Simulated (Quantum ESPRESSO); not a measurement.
# The valence band of Be2C as photoemission sees it, part 10 of 11

Aim: the valence spectrum of Be2C from He I to hard X-rays, and which orbitals make each feature.

Quantum ESPRESSO 7.5; DFT, PBE, plane waves, ultrasoft GBRV pseudopotentials, scalar-relativistic.

So far. Step 9 (Other settings: self-consistent run: smearing = "mp" …): Against step 2 (now occupations mp and smearing width 0.14 eV), the free energy stays within 0.05 meV an atom and the gap on the k-mesh stays at 1.17 eV. Step 11 (Projected DOS and spectra: smearing = "mp" and degauss …): The gap from the DOS mesh moves by 0.00 eV at most against the base run, so this change doesn't matter for them.

The database entry behind the starting cell differs from later determinations by our own check (0.1 to 0.3 % short, probably kX units), so it need not match the best structure at ambient conditions.

## (12) Other settings: self-consistent run

Against step 2, at the same geometry, the density grid changes.

This step: DFT, PBE, plane waves, ultrasoft GBRV pseudopotentials, scalar-relativistic; changed: ecutrho = 160.0 (Quantum ESPRESSO 7.5).

Other settings are tried.

Contents of scf.in:

```
&control
  calculation = 'scf'
  prefix = 'pes'
  outdir = './tmp'
  pseudo_dir = './pp'
  tprnfor = .true.
  tstress = .true.
/
&system
  ibrav = 0
  nat = 3
  ntyp = 2
  ecutwfc = 40.0
  ecutrho = 160.0
  occupations = 'smearing'
  nbnd = 16
  smearing = 'fd'
  degauss = 0.00367
/
&electrons
  conv_thr = 1.8e-08
  mixing_beta = 0.5
  electron_maxstep = 120
/
ATOMIC_SPECIES
C 12.0110 c_pbe_v1.2.uspp.F.UPF
Be 9.0122 be_pbe_v1.4.uspp.F.UPF
CELL_PARAMETERS angstrom
 0.000000000 2.165000000 2.165000000
 2.165000000 0.000000000 2.165000000
 2.165000000 2.165000000 0.000000000
ATOMIC_POSITIONS crystal
C 0.000000000 0.000000000 0.000000000
Be 0.750000000 0.750000000 0.750000000
Be 0.250000000 0.250000000 0.250000000
K_POINTS automatic
14 14 14 0 0 0
```

Command:

```sh
OMP_NUM_THREADS=1 mpirun -n 4 pw.x -nk 4 -in scf.in > scf.out
```

The program printed:

```text
[banner, memory and clock lines left out]
Program PWSCF v.7.5 starts

          URL

     Message from routine setup:
     using ibrav=0 with symmetry is DISCOURAGED, use correct ibrav instead

     G-vector sticks info

     bravais-lattice index     =            0
     lattice parameter (alat)  =       5.7859  a.u.
     unit-cell volume          =     136.9621 (a.u.)^3
     number of atoms/cell      =            3
     number of atomic types    =            2
     number of electrons       =        12.00
     number of Kohn-Sham states=           16
     kinetic-energy cutoff     =      40.0000  Ry
     charge density cutoff     =     160.0000  Ry
     scf convergence threshold =      1.8E-08
     mixing beta               =       0.5000
     number of iterations used =            8  plain     mixing
     Exchange-correlation=  SLA  PW   PBX  PBC
                           (   1   4   3   4   0   0   0)

     celldm(1)=   5.785911  celldm(2)=   0.000000  celldm(3)=   0.000000
     celldm(4)=   0.000000  celldm(5)=   0.000000  celldm(6)=   0.000000

     crystal axes: (cart. coord. in units of alat)
               a(1) = (   0.000000   0.707107   0.707107 )
               a(2) = (   0.707107   0.000000   0.707107 )
               a(3) = (   0.707107   0.707107   0.000000 )

     reciprocal axes: (cart. coord. in units 2 pi/alat)
               b(1) = ( -0.707107  0.707107  0.707107 )
               b(2) = (  0.707107 -0.707107  0.707107 )
               b(3) = (  0.707107  0.707107 -0.707107 )

     PseudoPot. # 1 for C  read from file:
     ./pp/c_pbe_v1.2.uspp.F.UPF
     Pseudo is Ultrasoft + core correction, Zval =  4.0
     Generated by new atomic code, or converted to UPF format
     Using radial grid of  721 points,  4 beta functions with:
                l(1) =   0
                l(2) =   0
                l(3) =   1
                l(4) =   1
     Q(r) pseudized with  8 coefficients,  rinner =    1.100   1.100   1.100

     PseudoPot. # 2 for Be read from file:
     ./pp/be_pbe_v1.4.uspp.F.UPF
     Pseudo is Ultrasoft, Zval =  4.0
     Generated by new atomic code, or converted to UPF format
     Using radial grid of  769 points,  6 beta functions with:
                l(1) =   0
                l(2) =   0
                l(3) =   0
                l(4) =   1
                l(5) =   1
                l(6) =   2
     Q(r) pseudized with 10 coefficients,  rinner =    1.000   1.000   1.000
                                                       1.000   1.000

     atomic species   valence    mass     pseudopotential
     C                 4.00    12.01100     C ( 1.00)
     Be                4.00     9.01220     Be( 1.00)

     48 Sym. Ops., with inversion, found

   Cartesian axes

     site n.     atom                  positions (alat units)
         1        C      tau(   1) = (   0.0000000   0.0000000   0.0000000  )
         2        Be     tau(   2) = (   1.0606602   1.0606602   1.0606602  )
         3        Be     tau(   3) = (   0.3535534   0.3535534   0.3535534  )

     number of k points=   104  Fermi-Dirac smearing, width (Ry)=  0.0037

     Number of k-points >= 100: set verbosity='high' to print them.

     Dense  grid:     4645 G-vectors     FFT dimensions: (  24,  24,  24)

     Initial potential from superposition of free atoms

     starting charge      11.9996, renormalised to      12.0000
     Starting wfcs are   14 randomized atomic wfcs +    2 random wfcs

     per-process dynamical memory:    14.2 Mb

     Self-consistent Calculation

     iteration #  1     ecut=    40.00 Ry     beta= 0.50
     Davidson diagonalization with overlap
     ethr =  1.00E-02,  avg # of iterations =  5.2

     total energy              =     -67.97498473 Ry
     estimated scf accuracy    <       0.25132333 Ry

     iteration #  2     ecut=    40.00 Ry     beta= 0.50
     Davidson diagonalization with overlap
     ethr =  2.09E-03,  avg # of iterations =  1.5

     total energy              =     -68.03246751 Ry
     estimated scf accuracy    <       0.01562503 Ry

     iteration #  3     ecut=    40.00 Ry     beta= 0.50
     Davidson diagonalization with overlap
     ethr =  1.30E-04,  avg # of iterations =  1.8

     total energy              =     -68.03440061 Ry
     estimated scf accuracy    <       0.00201241 Ry

     iteration #  4     ecut=    40.00 Ry     beta= 0.50
     Davidson diagonalization with overlap
     ethr =  1.68E-05,  avg # of iterations =  1.9

     total energy              =     -68.03442035 Ry
     estimated scf accuracy    <       0.00002186 Ry

     iteration #  5     ecut=    40.00 Ry     beta= 0.50
     Davidson diagonalization with overlap
     ethr =  1.82E-07,  avg # of iterations =  2.4

     total energy              =     -68.03442632 Ry
     estimated scf accuracy    <       0.00000159 Ry

     iteration #  6     ecut=    40.00 Ry     beta= 0.50
     Davidson diagonalization with overlap
     ethr =  1.32E-08,  avg # of iterations =  1.2

     End of self-consistent calculation

     Number of k-points >= 100: set verbosity='high' to print the bands.

     the Fermi energy is    10.6540 ev

!    total energy              =     -68.03442664 Ry
     estimated scf accuracy    <          2.0E-09 Ry
     smearing contrib. (-TS)   =      -0.00000000 Ry
     internal energy E=F+TS    =     -68.03442663 Ry

     The total energy is F=E-TS. E is the sum of the following terms:
     one-electron contribution =     -27.06902361 Ry
     hartree contribution      =      10.43130175 Ry
     xc contribution           =     -13.96704323 Ry
     ewald contribution        =     -37.42966155 Ry

     convergence has been achieved in   6 iterations

     Forces acting on atoms (cartesian axes, Ry/au):

     atom    1 type  1   force =    -0.00000000    0.00000000   -0.00000000
     atom    2 type  2   force =     0.00000000    0.00000000   -0.00000000
     atom    3 type  2   force =    -0.00000000   -0.00000000    0.00000000

     Total force =     0.000000     Total SCF correction =     0.000000

     Computing stress (Cartesian axis) and pressure

          total   stress  (Ry/bohr**3)                   (kbar)     P=       -2.19
  -0.00001492  -0.00000000  -0.00000000           -2.19       -0.00       -0.00
  -0.00000000  -0.00001492  -0.00000000           -0.00       -2.19       -0.00
  -0.00000000  -0.00000000  -0.00001492           -0.00       -0.00       -2.19

     XML data file, charge density, pseudopotentials, collected wavefunctions

                                        0.00s GPU  (     575 calls)
```

Wall time 2.8 s (4 MPI ranks of Arm Neoverse V2, shared host); 11 s of CPU time.

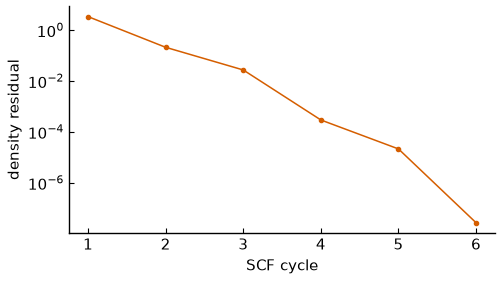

Residual by cycle in this run.

The run finished with changed settings (ecutrho = 160.0); it serves as a test.

## (13) Other settings: levels for the DOS

The levels for the density of states are solved on the fixed potential, without another SCF cycle.

Contents of nscf.in:

```
&control
  calculation = 'nscf'
  prefix = 'pes'
  outdir = './tmp'
  pseudo_dir = './pp'
  verbosity = 'high'
/
&system
  ibrav = 0
  nat = 3
  ntyp = 2
  ecutwfc = 40.0
  ecutrho = 160.0
  occupations = 'smearing'
  nbnd = 16
  smearing = 'fd'
  degauss = 0.00367
/
&electrons
  conv_thr = 1.8e-08
  mixing_beta = 0.5
  electron_maxstep = 120
  diago_full_acc = .true.
/
ATOMIC_SPECIES
C 12.0110 c_pbe_v1.2.uspp.F.UPF
Be 9.0122 be_pbe_v1.4.uspp.F.UPF
CELL_PARAMETERS angstrom
 0.000000000 2.165000000 2.165000000
 2.165000000 0.000000000 2.165000000
 2.165000000 2.165000000 0.000000000
ATOMIC_POSITIONS crystal
C 0.000000000 0.000000000 0.000000000
Be 0.750000000 0.750000000 0.750000000
Be 0.250000000 0.250000000 0.250000000
K_POINTS automatic
22 22 22 0 0 0
```

Command:

```sh
OMP_NUM_THREADS=1 mpirun -n 4 pw.x -nk 4 -in nscf.in > nscf.out
```

The program printed:

```text
[banner, memory and clock lines left out]
Program PWSCF v.7.5 starts

          URL

     Atomic positions and unit cell read from directory:
     ./tmp/pes.save/

     Message from routine setup:
     using ibrav=0 with symmetry is DISCOURAGED, use correct ibrav instead

     G-vector sticks info

     bravais-lattice index     =            0
     lattice parameter (alat)  =       5.7859  a.u.
     unit-cell volume          =     136.9621 (a.u.)^3
     number of atoms/cell      =            3
     number of atomic types    =            2
     number of electrons       =        12.00
     number of Kohn-Sham states=           16
     kinetic-energy cutoff     =      40.0000  Ry
     charge density cutoff     =     160.0000  Ry
     Exchange-correlation=  SLA  PW   PBX  PBC
                           (   1   4   3   4   0   0   0)

     celldm(1)=   5.785911  celldm(2)=   0.000000  celldm(3)=   0.000000
     celldm(4)=   0.000000  celldm(5)=   0.000000  celldm(6)=   0.000000

     crystal axes: (cart. coord. in units of alat)
               a(1) = (   0.000000   0.707107   0.707107 )
               a(2) = (   0.707107   0.000000   0.707107 )
               a(3) = (   0.707107   0.707107   0.000000 )

     reciprocal axes: (cart. coord. in units 2 pi/alat)
               b(1) = ( -0.707107  0.707107  0.707107 )
               b(2) = (  0.707107 -0.707107  0.707107 )
               b(3) = (  0.707107  0.707107 -0.707107 )

     PseudoPot. # 1 for C  read from file:
     ./pp/c_pbe_v1.2.uspp.F.UPF
     Pseudo is Ultrasoft + core correction, Zval =  4.0
     Generated by new atomic code, or converted to UPF format
     Using radial grid of  721 points,  4 beta functions with:
                l(1) =   0
                l(2) =   0
                l(3) =   1
                l(4) =   1
     Q(r) pseudized with  8 coefficients,  rinner =    1.100   1.100   1.100

     PseudoPot. # 2 for Be read from file:
     ./pp/be_pbe_v1.4.uspp.F.UPF
     Pseudo is Ultrasoft, Zval =  4.0
     Generated by new atomic code, or converted to UPF format
     Using radial grid of  769 points,  6 beta functions with:
                l(1) =   0
                l(2) =   0
                l(3) =   0
                l(4) =   1
                l(5) =   1
                l(6) =   2
     Q(r) pseudized with 10 coefficients,  rinner =    1.000   1.000   1.000
                                                       1.000   1.000

     atomic species   valence    mass     pseudopotential
     C                 4.00    12.01100     C ( 1.00)
     Be                4.00     9.01220     Be( 1.00)

     48 Sym. Ops., with inversion, found

                                    s                        frac. trans.

      isym =  1     identity

 cryst.   s( 1) = (     1          0          0      )
                  (     0          1          0      )
                  (     0          0          1      )

 cart.    s( 1) = (  1.0000000 -0.0000000  0.0000000 )
                  ( -0.0000000  1.0000000  0.0000000 )
                  ( -0.0000000  0.0000000  1.0000000 )

      isym =  2     180 deg rotation - cart. axis [0,0,1]

 cryst.   s( 2) = (     0          1         -1      )
                  (     1          0         -1      )
                  (     0          0         -1      )

 cart.    s( 2) = ( -1.0000000  0.0000000  0.0000000 )
                  (  0.0000000 -1.0000000  0.0000000 )
                  (  0.0000000 -0.0000000  1.0000000 )

      isym =  3     180 deg rotation - cart. axis [0,1,0]

 cryst.   s( 3) = (     0         -1          1      )
                  (     0         -1          0      )
                  (     1         -1          0      )

 cart.    s( 3) = ( -1.0000000 -0.0000000 -0.0000000 )
                  (  0.0000000  1.0000000 -0.0000000 )
                  (  0.0000000  0.0000000 -1.0000000 )

      isym =  4     180 deg rotation - cart. axis [1,0,0]

 cryst.   s( 4) = (    -1          0          0      )
                  (    -1          0          1      )
                  (    -1          1          0      )

 cart.    s( 4) = (  1.0000000  0.0000000 -0.0000000 )
                  ( -0.0000000 -1.0000000 -0.0000000 )
                  ( -0.0000000 -0.0000000 -1.0000000 )

      isym =  5     180 deg rotation - cart. axis [1,1,0]

 cryst.   s( 5) = (    -1          0          1      )
[...]
cart.    s( 5) = ( -0.0000000  1.0000000 -0.0000000 )
[...]
isym =  6     180 deg rotation - cart. axis [1,-1,0]

 cryst.   s( 6) = (     0         -1          0      )
[...]
cart.    s( 6) = (  0.0000000 -1.0000000 -0.0000000 )
[...]
isym =  7      90 deg rotation - cart. axis [0,0,-1]

 cryst.   s( 7) = (     0          1          0      )
[...]
cart.    s( 7) = (  0.0000000  1.0000000  0.0000000 )
[...]
isym =  8      90 deg rotation - cart. axis [0,0,1]

 cryst.   s( 8) = (     1          0         -1      )
[...]
cart.    s( 8) = ( -0.0000000 -1.0000000  0.0000000 )
[...]
isym =  9     180 deg rotation - cart. axis [1,0,1]

 cryst.   s( 9) = (    -1          1          0      )
[...]
cart.    s( 9) = (  0.0000000  0.0000000  1.0000000 )
[...]
isym = 10     180 deg rotation - cart. axis [-1,0,1]

 cryst.   s(10) = (     0          0         -1      )
[...]
cart.    s(10) = ( -0.0000000  0.0000000 -1.0000000 )
[...]
isym = 11      90 deg rotation - cart. axis [0,1,0]

 cryst.   s(11) = (     0          0          1      )
[...]
cart.    s(11) = ( -0.0000000 -0.0000000  1.0000000 )
[...]
isym = 12      90 deg rotation - cart. axis [0,-1,0]

 cryst.   s(12) = (     1         -1          0      )
[...]
cart.    s(12) = (  0.0000000 -0.0000000 -1.0000000 )
[...]
isym = 13     180 deg rotation - cart. axis [0,1,1]

 cryst.   s(13) = (     1          0          0      )
[...]
cart.    s(13) = ( -1.0000000  0.0000000 -0.0000000 )
[...]
isym = 14     180 deg rotation - cart. axis [0,1,-1]

 cryst.   s(14) = (    -1          0          0      )
[...]
cart.    s(14) = ( -1.0000000 -0.0000000  0.0000000 )
[...]
isym = 15      90 deg rotation - cart. axis [-1,0,0]

 cryst.   s(15) = (     0         -1          1      )
[...]
cart.    s(15) = (  1.0000000 -0.0000000 -0.0000000 )
[...]
Computing kpt #:    15  of    82 on this pool

     Computing kpt #:    16  of    82 on this pool

[...]
Computing kpt #:    75  of    82 on this pool

     Computing kpt #:    76  of    82 on this pool

     Computing kpt #:    77  of    82 on this pool

     Computing kpt #:    78  of    82 on this pool

     Computing kpt #:    79  of    82 on this pool

     Computing kpt #:    80  of    82 on this pool

     Computing kpt #:    81  of    82 on this pool

     Computing kpt #:    82  of    82 on this pool

     ethr =  1.50E-10,  avg # of iterations = 20.1

     End of band structure calculation

          k = 0.0000 0.0000 0.0000 (   561 PWs)   bands (ev):

   -89.3801 -89.3462  -4.9595  10.0534  10.0534  10.0534  14.2062  14.2062
    14.2062  16.8282  23.2543  23.2543  23.2543  26.7250  26.7250  29.4624

     occupation numbers
     1.0000   1.0000   1.0000   1.0000   1.0000   1.0000   0.0000   0.0000
     0.0000   0.0000   0.0000   0.0000   0.0000   0.0000   0.0000   0.0000

          k = 0.0321 0.0321-0.0321 (   582 PWs)   bands (ev):

   -89.3812 -89.3462  -4.9266   9.7240   9.9829   9.9829  14.3084  14.3084
    14.4366  16.9052  22.9460  22.9460  23.3335  27.1806  27.1806  29.4684

     occupation numbers
     1.0000   1.0000   1.0000   1.0000   1.0000   1.0000   0.0000   0.0000
     0.0000   0.0000   0.0000   0.0000   0.0000   0.0000   0.0000   0.0000

          k = 0.0643 0.0643-0.0643 (   576 PWs)   bands (ev):

   -89.3807 -89.3465  -4.8280   8.9256   9.7970   9.7970  14.5806  14.5806
    14.9276  17.1413  22.3245  22.3245  23.5710  28.2540  28.2540  29.4888

     occupation numbers
     1.0000   1.0000   1.0000   1.0000   1.0000   1.0000   0.0000   0.0000
     0.0000   0.0000   0.0000   0.0000   0.0000   0.0000   0.0000   0.0000

          k = 0.0964 0.0964-0.0964 (   576 PWs)   bands (ev):

   -89.3798 -89.3474  -4.6643   7.9188   9.5455   9.5455  14.9390  14.9390
    15.4117  17.5268  21.7350  21.7350  23.9582  29.5303  29.6291  29.6291

     occupation numbers
     1.0000   1.0000   1.0000   1.0000   1.0000   1.0000   0.0000   0.0000
     0.0000   0.0000   0.0000   0.0000   0.0000   0.0000   0.0000   0.0000

          k = 0.1286 0.1286-0.1286 (   582 PWs)   bands (ev):

[...]
occupation numbers
[...]
k = 0.1607 0.1607-0.1607 (   582 PWs)   bands (ev):

[...]
occupation numbers
[...]
k = 0.1928 0.1928-0.1928 (   580 PWs)   bands (ev):

[...]
occupation numbers
[...]
k = 0.2250 0.2250-0.2250 (   592 PWs)   bands (ev):

[...]
occupation numbers
[...]
k = 0.2571 0.2571-0.2571 (   595 PWs)   bands (ev):

[...]
occupation numbers
[...]
k = 0.2893 0.2893-0.2893 (   589 PWs)   bands (ev):

[...]
occupation numbers
[...]
k = 0.3214 0.3214-0.3214 (   592 PWs)   bands (ev):

[...]
occupation numbers
[...]
k =-0.3536-0.3536 0.3536 (   580 PWs)   bands (ev):

[...]
occupation numbers
[...]
k = 0.0643 0.0000-0.0000 (   577 PWs)   bands (ev):

[...]
occupation numbers
[...]
k = 0.0964 0.0321-0.0321 (   573 PWs)   bands (ev):

[...]
occupation numbers
[...]
k = 0.1286 0.0643-0.0643 (   577 PWs)   bands (ev):

[...]
occupation numbers
[...]
k = 0.1607 0.0964-0.0964 (   578 PWs)   bands (ev):

[...]
occupation numbers
[...]
k = 0.1928 0.1286-0.1286 (   582 PWs)   bands (ev):

[...]
k = 0.2250 0.1607-0.1607 (   580 PWs)   bands (ev):

[...]
k =-0.3214-0.3857 0.3857 (   581 PWs)   bands (ev):

[...]
k =-0.2893-0.3536 0.3536 (   584 PWs)   bands (ev):

[...]
k =-0.2571-0.3214 0.3214 (   588 PWs)   bands (ev):

[...]
k =-0.2250-0.2893 0.2893 (   591 PWs)   bands (ev):

[...]
k =-0.1928-0.2571 0.2571 (   589 PWs)   bands (ev):

[...]
k =-0.1607-0.2250 0.2250 (   584 PWs)   bands (ev):

[...]
k =-0.1286-0.1928 0.1928 (   579 PWs)   bands (ev):

[...]
k =-0.0964-0.1607 0.1607 (   576 PWs)   bands (ev):

[...]
k =-0.0643-0.1286 0.1286 (   572 PWs)   bands (ev):

[...]
k =-0.0321-0.0964 0.0964 (   571 PWs)   bands (ev):

[...]
k = 0.0000-0.0643 0.0643 (   577 PWs)   bands (ev):

[...]
1.0000   1.0000   1.0000   
[... cut ...]
5333  29.7808  31.3568  31.8726

[...]
k =-0.2250-0.4821 0.4821 (   586 PWs)   bands (ev):

[...]
k =-0.1928-0.4500 0.4500 (   580 PWs)   bands (ev):

[...]
k =-0.1607-0.4178 0.4178 (   580 PWs)   bands (ev):

[...]
k =-0.1286-0.3857 0.3857 (   585 PWs)   bands (ev):

[...]
k =-0.0964-0.3536 0.3536 (   585 PWs)   bands (ev):

[...]
k = 0.0000-0.2571 0.2571 (   582 PWs)   bands (ev):

[...]
k = 0.3214-0.0000 0.0000 (   576 PWs)   bands (ev):

[...]
k = 0.4821 0.0964-0.0964 (   587 PWs)   bands (ev):

[...]
k = 0.5143 0.1286-0.1286 (   591 PWs)   bands (ev):

[...]
k = 0.4500-0.0000 0.0000 (   576 PWs)   bands (ev):

[...]
k = 0.4821 0.0321-0.0321 (   581 PWs)   bands (ev):

[...]
k = 0.5143 0.0643-0.0643 (   589 PWs)   bands (ev):

[...]
k = 0.5464 0.0964-0.0964 (   589 PWs)   bands (ev):

[...]
k =-0.0964-0.5464 0.5464 (   584 PWs)   bands (ev):

[...]
k =-0.0643-0.5143 0.5143 (   585 PWs)   bands (ev):

[...]
k =-0.0321-0.4821 0.4821 (   583 PWs)   bands (ev):

[...]
k =-0.0000-0.4500 0.4500 (   586 PWs)   bands (ev):

[...]
occupation numbers
[...]
k = 0.5143 0.0000-0.0000 (   584 PWs)   bands (ev):

[...]
occupation numbers
[...]
k = 0.5464 0.0321-0.0321 (   587 PWs)   bands (ev):

[...]
occupation numbers
[...]
k = 0.5785 0.0643-0.0643 (   593 PWs)   bands (ev):

[...]
occupation numbers
[...]
k =-0.0964-0.6107 0.6107 (   592 PWs)   bands (ev):

[...]
occupation numbers
[...]
k =-0.0643-0.5785 0.5785 (   589 PWs)   bands (ev):

[...]
occupation numbers
[...]
0.0000   0.0000   0.0000   0.0000   0.0000   0.0000   0.0000   0.0000

          k =-0.0321-0.5464 0.5464 (   590 PWs)   bands (ev):

   -89.3664 -89.3600  -1.2193   3.2957   3.8690   5.9620  13.1754  17.9013
    21.6225  21.7552  23.1587  23.7030  27.3244  29.2881  31.2410  35.1062

     occupation numbers
     1.0000   1.0000   1.0000   1.0000   1.0000   1.0000   0.0000   0.0000
     0.0000   0.0000   0.0000   0.0000   0.0000   0.0000   0.0000   0.0000

          k =-0.0000-0.5143 0.5143 (   590 PWs)   bands (ev):

   -89.3651 -89.3614  -1.2146   3.0462   3.8708   6.2098  13.5641  18.8474
    21.3917  21.3986  21.9820  23.1038  27.4833  29.2360  31.1825  35.3703

     occupation numbers
     1.0000   1.0000   1.0000   1.0000   1.0000   1.0000   0.0000   0.0000
     0.0000
```

The job ended after 5.6 s (4 MPI ranks; 22 s of CPU time).

The run finished with changed settings (ecutrho = 160.0); it serves as a test.

(Continued in part 11 of 11.)

[Logs are printed without paths, hosts, clocks, repeated set-up lines and the standing remarks that a program may print on its own settings, such as how far it seeks lower states.]

[Hosts, paths, dates, database ids (printed as entryN), source tags and the programs' standing remarks are cut or masked in the printed files.]

[Maps of the electrostatic potential energy from the unnamed code leave out the sawtooth potential of an applied field or a dipole correction, so their vacuum need not be flat; work functions include it.]

[Peak lists hold at most the 14 tallest peaks of each spectrum; further lines can be left out.]
